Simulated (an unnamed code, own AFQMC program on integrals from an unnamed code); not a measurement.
# H2O2 (singlet): AFQMC on the coupled-cluster ladder at distance O1–O2 = 1.437 Å, cc-pVDZ

How near does AFQMC come to the top of the ladder for H2O2 (singlet)?

Method: cc-pVDZ, frozen cores; program: unnamed code, Gaussian basis, and an in-house AFQMC program on its integrals; all values are calculated.

The runs, in order: PBE (unrestricted); r2SCAN (unrestricted); PBE0 (unrestricted); B3LYP (unrestricted); wB97M-V (unrestricted); B2PLYP (unrestricted); CCSD(T) on RHF; CCSDT(Q) on RHF; Phaseless AFQMC, CISD trial on RHF; Phaseless AFQMC, single-determinant trial on RHF; Free-projection AFQMC, CISD trial on RHF; Free-projection AFQMC, first-order trial on RHF; UHF.

4 further runs of the same task are left out: 4 that didn't finish.

**1. The geometry**

The geometry derives from a PBE0/def2-TZVP stationary point (not a proven minimum). One bond is set to the value named and the two fragments are kept rigid.

4 atoms, charge 0, spin multiplicity 1.

Atoms are counted from 1 here; the program's logs count them from 0.

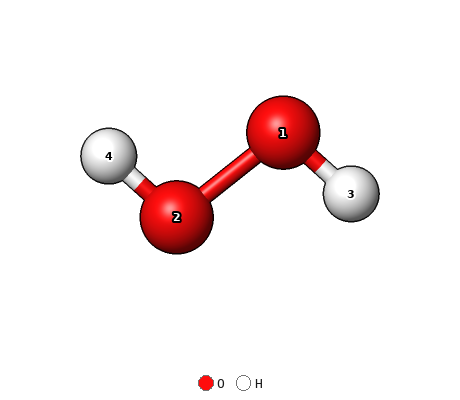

The structure; oxygen red, hydrogen white; atoms are numbered from 1 in the order of the file.

**2. PBE (unrestricted)**

The input, in.yaml:

```yaml
crystal:
  periodic: [false, false, false]
  atoms:
    - {symbol: O, position_ang: [0.000000, -0.140858, 0.704556]}
    - {symbol: O, position_ang: [0.000000, 0.140858, -0.704556]}
    - {symbol: H, position_ang: [0.000000, 0.760781, 1.043581]}
    - {symbol: H, position_ang: [0.000000, -0.760781, -1.043581]}
basis:
  gaussian: {orbitals: cc-pVDZ}
magnetization: {spin_polarized: true, initial_magnetization: 0}
hamiltonian: {xc: {name: PBE}}
output: {orbitals: {seedname: orbitals}}
```

Run with:

```bash
> dft run in.yaml --threads 1 --pin off --events-out ev --progress --plain --max-ram 1382MiB
```

Log:

```text
Functional definition: PBE
  name "PBE"
  cite "Perdew, Burke & Ernzerhof, Phys. Rev. Lett. 77, 3865 (1996) doi:10.1103/PhysRevLett.77.3865"
  parent pbe
  parameter kappa = 0.804
  parameter beta = 0.06672455060314922
  exchange = pbe_x(kappa = kappa, mu = beta*pi^2/3)
  correlation = pbe_c(beta = beta)
386 factors; their error is unknown
mean field evaluation 1: about -4117.0878 eV, gradient 2.7e1 eV
mean field evaluation 2: about -4115.1012 eV, gradient 3.6e1 eV
mean field evaluation 4: about -4119.6613 eV, gradient 2.7e-1 eV
mean field evaluation 8: about -4119.6306 eV, gradient 1.9e-3 eV
mean field -4119.63063801 eV, -151.3936335609 hartree, gradient 1.1e-6 eV, S^2 0.000000; 0 other end points of the search recorded, 0 dependent functions left out
reference -4119.63065466 eV, -151.3936341727 hartree; 9, 9 occupied and 29, 29 virtual orbitals, 386 factors
Total energy: -4119.63065466 eV, -151.3936341727 hartree
```

Run time: 0.45 s. Hardware: 1 thread of AMD EPYC 7R13 (Zen 3), shared host.

From the report: ⟨S²⟩ of the determinant 0.000 (pure singlet: 0.00).

**3. r2SCAN (unrestricted)**

in.yaml, as its differences from that of step 2:

```diff
@@ -10,3 +10,2 @@
 magnetization: {spin_polarized: true, initial_magnetization: 0}
-hamiltonian: {xc: {name: PBE}}
-output: {orbitals: {seedname: orbitals}}
+hamiltonian: {xc: {name: r2SCAN}}
```

The command is unchanged.

Log:

```text
Functional definition: r2SCAN
  name "r2SCAN"
  cite "Furness, Kaplan, Ning, Perdew & Sun, J. Phys. Chem. Lett. 11, 8208 (2020) doi:10.1021/acs.jpclett.0c02405"
  cite "Furness, Kaplan, Ning, Perdew & Sun, J. Phys. Chem. Lett. 11, 9248 (2020) doi:10.1021/acs.jpclett.0c03077"
  parent r2scan
  parameter k0 = 0.174
  parameter k1 = 0.065
  parameter a1 = 4.9479
  exchange = r2scan_x(k0 = k0, k1 = k1, a1 = a1)
  correlation = r2scan_c
386 factors; their error is unknown
mean field evaluation 1: about -4119.8223 eV, gradient 2.5e1 eV
mean field evaluation 2: about -4119.1108 eV, gradient 2.8e1 eV
mean field evaluation 4: about -4121.8905 eV, gradient 1.6e-1 eV
mean field evaluation 8: about -4121.8616 eV, gradient 6.6e-2 eV
mean field evaluation 16: about -4121.8616 eV, gradient 2.1e-6 eV
mean field -4121.86162703 eV, -151.4756208951 hartree, gradient 2.1e-6 eV, S^2 0.000000; 0 other end points of the search recorded, 0 dependent functions left out
reference -4121.86163233 eV, -151.4756210900 hartree; 9, 9 occupied and 29, 29 virtual orbitals, 386 factors
Total energy: -4121.86163233 eV, -151.4756210900 hartree
```

Run time: 0.93 s. Hardware: 1 thread of AMD EPYC 7R13 (Zen 3), shared host.

From the report: ⟨S²⟩ of the determinant 0.000 (pure singlet: 0.00).

**4. PBE0 (unrestricted)**

in.yaml, as its differences from that of step 3:

```diff
@@ -10,2 +10,3 @@
 magnetization: {spin_polarized: true, initial_magnetization: 0}
-hamiltonian: {xc: {name: r2SCAN}}
+hamiltonian: {xc: {name: PBE0}}
+output: {orbitals: {seedname: orbitals}}
```

Same command.

Log:

```text
Functional definition: PBE0
  name "PBE0"
  cite "Adamo & Barone, J. Chem. Phys. 110, 6158 (1999) doi:10.1063/1.478522"
  cite "Perdew, Burke & Ernzerhof, Phys. Rev. Lett. 77, 3865 (1996) doi:10.1103/PhysRevLett.77.3865"
  parent pbe
  parameter a = 0.25
  parameter kappa = 0.804
  parameter beta = 0.06672455060314922
  exchange = (1 - a)*pbe_x(kappa = kappa, mu = beta*pi^2/3) + a*exact_x
  correlation = pbe_c(beta = beta)
351 factors; integrals over basis functions are off by at most 1.4e-3 eV
mean field evaluation 1: about -4117.7775 eV, gradient 2.2e1 eV
mean field evaluation 2: about -4117.8794 eV, gradient 2.1e1 eV
mean field evaluation 4: about -4119.4151 eV, gradient 9.9e-2 eV
mean field evaluation 8: about -4119.5426 eV, gradient 1.3e-2 eV
mean field evaluation 16: about -4119.5426 eV, gradient 4.8e-6 eV
mean field -4119.54259141 eV, -151.3903979080 hartree, gradient 4.8e-6 eV, S^2 0.000000; 0 other end points of the search recorded, 0 dependent functions left out
reference -4119.54260413 eV, -151.3903983757 hartree; 9, 9 occupied and 29, 29 virtual orbitals, 351 factors
Total energy: -4119.54260413 eV, -151.3903983757 hartree
```

Run time: 0.54 s. Hardware: 1 thread of AMD EPYC 7R13 (Zen 3), shared host.

From the report: ⟨S²⟩ of the determinant 0.000 (pure singlet: 0.00).

**5. B3LYP (unrestricted)**

in.yaml, as its differences from that of step 4:

```diff
@@ -10,3 +10,2 @@
 magnetization: {spin_polarized: true, initial_magnetization: 0}
-hamiltonian: {xc: {name: PBE0}}
-output: {orbitals: {seedname: orbitals}}
+hamiltonian: {xc: {name: B3LYP}}
```

Launched as before.

Log, cut to the lines that bear on the results:

```text
Functional definition: B3LYP
  name "B3LYP"
  cite "Stephens, Devlin, Chabalowski & Frisch, J. Phys. Chem. 98, 11623 (1994) doi:10.1021/j100096a001"
  cite "Becke, Phys. Rev. A 38, 3098 (1988) doi:10.1103/PhysRevA.38.3098"
  cite "Lee, Yang & Parr, Phys. Rev. B 37, 785 (1988) doi:10.1103/PhysRevB.37.785"
  cite "Vosko, Wilk & Nusair, Can. J. Phys. 58, 1200 (1980) doi:10.1139/p80-159"
[...]
351 factors; integrals over basis functions are off by at most 1.4e-3 eV
[...]
mean field -4123.86175691 eV, -151.5491243124 hartree, gradient 6.7e-5 eV, S^2 0.000000; 0 other end points of the search recorded, 0 dependent functions left out
reference -4123.86187634 eV, -151.5491287015 hartree; 9, 9 occupied and 29, 29 virtual orbitals, 351 factors
Total energy: -4123.86187634 eV, -151.5491287015 hartree
```

Wall time 0.54 s (1 thread of AMD EPYC 7R13 (Zen 3), shared host).

From the report: ⟨S²⟩ of the determinant 0.000 (pure singlet: 0.00).

**6. wB97M-V (unrestricted)**

in.yaml, as its differences from that of step 5:

```diff
@@ -10,2 +10,3 @@
 magnetization: {spin_polarized: true, initial_magnetization: 0}
-hamiltonian: {xc: {name: B3LYP}}
+hamiltonian: {xc: {name: wB97M-V}}
+output: {orbitals: {seedname: orbitals}}
```

Launched as before.

Log, cut to the lines that bear on the results:

```text
Functional definition: wB97M-V
  name "wB97M-V"
  cite "Mardirossian & Head-Gordon, J. Chem. Phys. 144, 214110 (2016) doi:10.1063/1.4952647"
  cite "Becke, J. Chem. Phys. 107, 8554 (1997) doi:10.1063/1.475007"
  cite "Vydrov & Van Voorhis, J. Chem. Phys. 133, 244103 (2010) doi:10.1063/1.3521275"
  # Of w^i u^j: cxij and so on, Table III.
[...]
  gx(w, u) = 1 - cx + cx01*u + cx10*w
  gss(w, u) = css00 + css04*u^4 + css10*w + css20*w^2 + css43*w^4*u^3
  gos(w, u) = cos00 + cos10*w + (cos20 + cos21*u)*w^2 + (cos60 + cos61*u)*w^6
[...]
      + integral(e_c_pw_mod_opposite_spin*gos(b97_w_opposite, b97_u_opposite)) + vv10(b, c)
351 factors; integrals over basis functions are off by at most 1.4e-3 eV
90 factors; integrals over basis functions are off by at most 9.7e-6 eV
[...]
mean field -4122.54853932 eV, -151.5008644563 hartree, gradient 1.3e-5 eV, S^2 0.000000; 0 other end points of the search recorded, 0 dependent functions left out
reference -4122.54855935 eV, -151.5008651923 hartree; 9, 9 occupied and 29, 29 virtual orbitals, 351 factors
Total energy: -4122.54855935 eV, -151.5008651923 hartree
```

It took 1.8 s on 1 thread of AMD EPYC 7R13 (Zen 3), shared host.

From the report: ⟨S²⟩ of the determinant 0.000 (pure singlet: 0.00).

**7. B2PLYP (unrestricted)**

in.yaml, as its differences from that of step 6:

```diff
@@ -10,3 +10,3 @@
 magnetization: {spin_polarized: true, initial_magnetization: 0}
-hamiltonian: {xc: {name: wB97M-V}}
-output: {orbitals: {seedname: orbitals}}
+hamiltonian: {xc: {name: B2PLYP}}
+correlation: {electrons: outside_noble_gas}
```

Same command.

Log, cut to the lines that bear on the results:

```text
Functional definition: B2PLYP
  name "B2PLYP"
  cite "Grimme, J. Chem. Phys. 124, 034108 (2006) doi:10.1063/1.2148954"
  cite "Becke, Phys. Rev. A 38, 3098 (1988) doi:10.1103/PhysRevA.38.3098"
  cite "Lee, Yang & Parr, Phys. Rev. B 37, 785 (1988) doi:10.1103/PhysRevB.37.785"
[...]
351 factors; integrals over basis functions are off by at most 1.4e-3 eV
[...]
mean field -4116.92706618 eV, -151.2942791287 hartree, gradient 3.4e-6 eV, S^2 0.000000; 0 other end points of the search recorded, 0 dependent functions left out
2 core orbitals not correlated: weight in the atoms' cores, before any rotation towards them, 1.000 or more for the frozen orbitals, at most 0.000 for the correlated occupied ones
reference -4116.92714276 eV, -151.2942819431 hartree; 7, 7 occupied and 29, 29 virtual orbitals, 351 factors
second order -12.65043386 eV of doubles, -0.00000000 eV of singles
Total energy: -4120.34275990 eV, -151.4198035579 hartree
```

Wall time 0.63 s (1 thread of AMD EPYC 7R13 (Zen 3), shared host).

From the report: ⟨S²⟩ of the determinant 0.000 (pure singlet: 0.00).

**8. CCSD(T) on RHF**

in.yaml, as its differences from that of step 7:

```diff
@@ -9,4 +9,3 @@
   gaussian: {orbitals: cc-pVDZ}
-magnetization: {spin_polarized: true, initial_magnetization: 0}
-hamiltonian: {xc: {name: B2PLYP}}
-correlation: {electrons: outside_noble_gas}
+magnetization: {spin_polarized: false}
+correlation: {method: ccsd_t, electrons: outside_noble_gas, hamiltonian_folder: ham}
```

The command is unchanged.

Log, cut to the lines that bear on the results:

```text
Functional definition: HF
  name "HF"
  cite "Fock, Z. Phys. 61, 126 (1930) doi:10.1007/BF01340294"
  parent pbe
[...]
351 factors; integrals over basis functions are off by at most 1.4e-3 eV
[...]
mean field -4103.04367573 eV, -150.7840739404 hartree, gradient 2.1e-6 eV, S^2 0.000000; 0 other end points of the search recorded, 0 dependent functions left out
2 core orbitals not correlated: weight in the atoms' cores, before any rotation towards them, 1.000 or more for the frozen orbitals, at most 0.000 for the correlated occupied ones
reference -4103.04367573 eV, -150.7840739404 hartree; 7, 7 occupied and 29, 29 virtual orbitals, 351 factors
second order -10.47207116 eV of doubles, -0.00000000 eV of singles
cycle   1  -10.54056412 eV  change   -6.8e-2 eV  update   5.8e-2
[...]
cycle   9  -10.85613084 eV  change    2.4e-6 eV  update   5.9e-6
perturbative correction -0.24308690 eV, -0.0089332787 hartree
Total energy: -4114.14289348 eV, -151.1919626691 hartree
```

Run time: 0.27 s. Hardware: 1 thread of AMD EPYC 7R13 (Zen 3), shared host.

From the report: correlation -11.0992 eV; T1 0.009; largest double amplitude 0.07.

This run also writes the integrals to the folder ham.

**9. CCSDT(Q) on RHF**

in.yaml, as its differences from that of step 8:

```diff
@@ -10,2 +10,2 @@
 magnetization: {spin_polarized: false}
-correlation: {method: ccsd_t, electrons: outside_noble_gas, hamiltonian_folder: ham}
+correlation: {method: ccsdt_q, electrons: outside_noble_gas}
```

Launched as before.

Log, cut to the lines that bear on the results:

```text
Functional definition: HF
  name "HF"
  cite "Fock, Z. Phys. 61, 126 (1930) doi:10.1007/BF01340294"
  parent pbe
[...]
652 factors; integrals over basis functions are off by at most 1.7e-7 eV
[...]
mean field -4103.04373638 eV, -150.7840761691 hartree, gradient 1.6e-6 eV, S^2 0.000000; 0 other end points of the search recorded, 0 dependent functions left out
2 core orbitals not correlated: weight in the atoms' cores, before any rotation towards them, 1.000 or more for the frozen orbitals, at most 0.000 for the correlated occupied ones
reference -4103.04373638 eV, -150.7840761691 hartree; 7, 7 occupied and 29, 29 virtual orbitals, 652 factors
second order -10.47211830 eV of doubles, -0.00000000 eV of singles
cycle   1  -10.54057760 eV  change   -6.8e-2 eV  update   6.8e-2
[...]
cycle  15  -11.10660415 eV  change   -8.5e-7 eV  update   3.0e-7
perturbative correction -0.03774014 eV, -0.0013869244 hartree
Total energy: -4114.18808067 eV, -151.1936232677 hartree
```

It took 4.8 s on 1 thread of AMD EPYC 7R13 (Zen 3), shared host.

From the report: correlation -11.1443 eV; T1 0.009; largest double amplitude 0.07.

[end of part 1 of 2]
